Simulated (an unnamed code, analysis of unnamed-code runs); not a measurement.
# Where N_i (6-fold void) puts its levels in the gap of AlN (P6_3mc), part 2 of 2

Charge states of N_i (6-fold void) in AlN (P6_3mc), set against the band edges. Model: a cell of 72 host atoms with 1 N put in.

unnamed code; place-levels on PBE runs: charge-transition levels and formation energies with image-charge correction and potential alignment at the atomic sites; PAW set soft_1.

So far. Step 3 (Levels against the band edges, PBE): The host's formation energy from the elements is -1.367 eV per atom; it sets how far the chemical potentials can move.

## 3. Levels against the band edges, PBE (continued)

Limit set by the element alone; other compounds of these elements are not counted. Chemical potentials from the elements' reference states: Al 0.00 eV, N -2.73 eV. Formation energy by charge state (Al-rich; gap 4.02 eV):

```csv
charge,at valence top (eV),at conduction bottom (eV),correction included (eV)
−2,14.76,6.71,0.76
−3,18.02,5.96,1.88
```

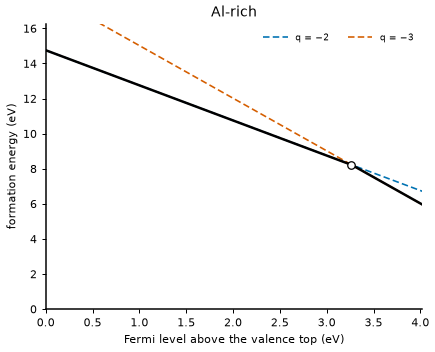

Formation energy against Fermi level; the thick line follows the lowest charge state and circles mark the transition levels.

Limit set by the element alone; other compounds of these elements are not counted. Chemical potentials from the elements' reference states: N 0.00 eV, Al -2.73 eV. Formation energy by charge state (N-rich; gap 4.02 eV):

```csv
charge,at valence top (eV),at conduction bottom (eV),correction included (eV)
−2,12.02,3.98,0.76
−3,15.29,3.22,1.88
```

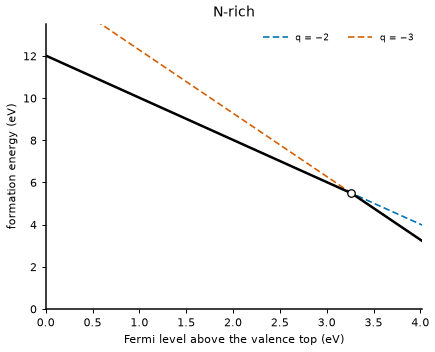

Formation energy against Fermi level; the thick line follows the lowest charge state and circles mark the transition levels.

Charge transition levels, in eV, zero at the valence-band top of the host:

```csv
,conduction bottom,valence top
N_i (6-fold void),4.02,0.00
```

```csv
,level,energy (eV)
N_i (6-fold void),(−2/−3),3.26
```

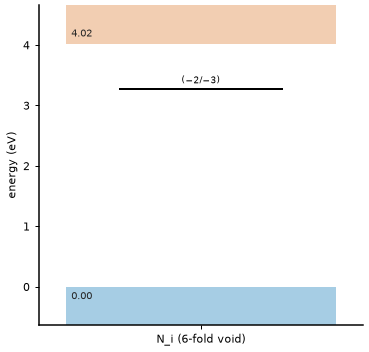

Charge transition levels. Shaded: valence and conduction bands.

## 4. The same at the relaxations' own k-points

The relaxations' own energies give the levels at their sampling, for comparison.

Input file levels.relax_mesh.yaml:

```yaml
host:
  run: host.relax.run
  levels_from: { run: edges.relax.run }
states: [qm3.relax_smeared.run, qm3_M2.relax_smeared.run, qm2_M1.relax_smeared.run]
chemical_potentials:
  "N":
    energy: -384.01636
    dataset: "<sha256 of the dataset>"
```

Command:

```sh
dft place-levels levels.relax_mesh.yaml -- --threads 4 --pin off --max-ram 7536MiB
```

What it wrote:

```text
(-2/-3) 3.309 eV above the valence edge, 0.712 eV under the conduction edge
formation energy of charge -2: +11.747 eV with the Fermi level at the valence edge
formation energy of charge -3: +15.056 eV with the Fermi level at the valence edge
  edges by pbe of host.levels_from (edges.relax.run), its mesh sampled to repeats of 30.10 Å (the valence edge -0.055 eV and the conduction edge -0.037 eV from those of the host's own run), gap 4.021 eV; the host is sampled to repeats of 9.39 Å
[... the lines on each state left out ...]
```

Run time: 0.15 s. Hardware: 4 threads of Arm Neoverse V1, shared host.

Levels between neighbouring charges, in eV above the valence top:

```csv
,gap (eV),(−2/−3)
the zone centre alone,4.02,3.31
a 2×2×2 shifted mesh,4.02,3.26
```

Going from the zone centre alone to a 2×2×2 shifted mesh moves the levels that carry no band-filling term by up to 0.04 eV and formation energies against the elements by up to 0.27 eV.

## 5. A changed set-up

In this try the input is made faulty on purpose, to show what that does.

A choice is tested by changing it alone.

levels.try0.yaml is levels.point.yaml with these lines changed:

```diff
-static_epsilon: [8.15, 8.15, 9.65]
+static_epsilon: [4.49, 4.49, 4.72]
```

Command:

```sh
dft place-levels levels.try0.yaml -- --threads 4 --pin off --max-ram 7536MiB
```

What it wrote:

```text
(-2/-3) 4.026 eV above the valence edge, in the conduction band
formation energy of charge -2: +12.630 eV with the Fermi level at the valence edge
formation energy of charge -3: +16.655 eV with the Fermi level at the valence edge
vertical -3 to 0: no energy, since no alignment is typed
vertical -3 to 0: no energy, since no alignment is typed
vertical -2 to 0: no energy, since no alignment is typed
[...]
[... the lines on each state left out ...]
```

It took 0.5 s on 4 threads of Arm Neoverse V1, shared host.

The change: the electronic dielectric constant for relaxed ions.

Levels in eV above the valence top; the changed ones are not the defect's:

```csv
,gap (eV),(−2/−3)
changed,4.02,4.03
as set up,4.02,3.26
```

The largest shift is 0.76 eV.

## 6. What a wrong or other choice does

In this try the input is made faulty on purpose, to show what that does.

Another version of the file is tried.

levels.try1.yaml is levels.point.yaml with these lines changed:

```diff
-  run: host.point.run
+  run: qm3.point.run
```

Command:

```sh
dft place-levels levels.try1.yaml -- --threads 4 --pin off --max-ram 7536MiB
```

What it wrote:

```text
Error: geometry_from (host.point.run): no state or end of a change is of that run, nor, for geometry_from, the host
```

Wall time 0.01 s (4 threads of Arm Neoverse V1, shared host).

The change: a defect cell named as host.

No levels were formed: the file was rejected.

## 7. What came out

```yaml
gap_of_the_host: 4.02 eV (PBE)
level_minus_2_minus_3: 3.26 eV above the valence top
lowest_of_the_charges_placed_just_above_the_valence_top_0p02_ev: −2
lowest_of_the_charges_placed_just_below_the_conduction_bottom_0p02_ev: −3
lowest_formation_energy_at_mid_gap_of_the_charges_run_al_rich: 10.73 eV
lowest_formation_energy_at_mid_gap_of_the_charges_run_n_rich: 8.00 eV
```

In words: Of the charges placed (−3 and −2), the lowest changes at 3.26 eV (−2/−3) above the valence top, in a gap of 4.02 eV. (−2/−3) lies nearer to a band edge than the share of the finite-size correction in it (1.12 eV), and that correction holds for a localised charge alone. Charges above −2 and below −3 were not placed, so these runs say nothing of levels that involve them. States placed: −2 at 1 μB; −3 at 0 μB and 2 μB. Other spin states or structures, where not listed, weren't placed. Corrections reach 1.9 eV, so the cell is small for these charges and their levels are rough. Going from the zone centre alone to a 2×2×2 shifted mesh moves the levels that carry no band-filling term by up to 0.04 eV and formation energies against the elements by up to 0.27 eV. The program doubts the alignment of potentials for at least one state, a sign that the cell is small. Keep in mind: PBE makes the gap too small and tends to spread out bound carriers; where a gas molecule sets a chemical potential or the host's formation energy, its binding is uncorrected; force components of up to 0.86 eV/Å remain in a run at the final settings.

[Logs are printed without paths, hosts, clocks, repeated set-up lines and the standing remarks that a program may print on its own settings, such as how far it seeks lower states.]

[Hosts, paths, dates, database ids (printed as entryN), source tags and the programs' standing remarks are cut or masked in the printed files.]

[Where a table of states has a column of steps, it counts the stored structures, which are thinned; the runs took as many ionic steps or more.]

[A defect's name tells the site on which it was built; relaxed atoms can leave that site.]

[For some hosts the program warned that the k-mesh of the response run may be too coarse for force constants and the static dielectric constant; such warnings are not shown here.]
